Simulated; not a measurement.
# KLuS₂: Seebeck coefficient of holes and electrons

KLuS₂ (space group R3̄m, No. 166), with a = 3.949 Å and c = 21.871 Å. Bands from the unnamed code (r²SCAN, 18 × 18 × 18 k-points) were interpolated to a fine mesh. Transport follows from them with one relaxation time τ for all states and with bands that stay as they are when carriers are added. The cell is the measured one.

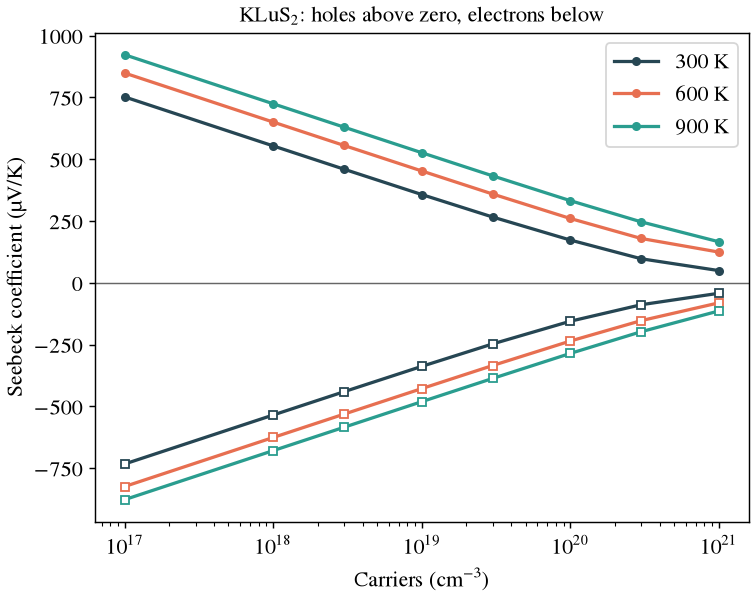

**Which carriers give the larger |S| at 300 K and 10²⁰ cm⁻³?** Holes: 173 µV/K against 155 µV/K.

**What is S of electrons at 10¹⁹ cm⁻³ and 300 K?** About −338 µV/K.

**What does heating to 900 K do to it?** |S| rises to 481 µV/K.

**Why does |S| fall with doping?** More carriers bring the Fermi level closer to the band of the electrons or into it, so that each carries less energy relative to the Fermi level.

Unless a measurement is named, the values are calculated.

Wall times in the study that this comes from, which may hold more runs than are used here (unnamed code, r2SCAN, KLuS2, 4 atoms, k-mesh 9×9×9, cutoff 500 eV), all on 2 threads of Intel Xeon Platinum 8488C (Sapphire Rapids), shared host:

| run | dense mesh | wall time |
| --- | --- | --- |
| SCF | – | 11 s |
| SCF, dense-mesh levels and bands, from a saved state | 18×18×18 | 41 s |
| SCF and states at listed k-points, from a saved state | – | 13 s |
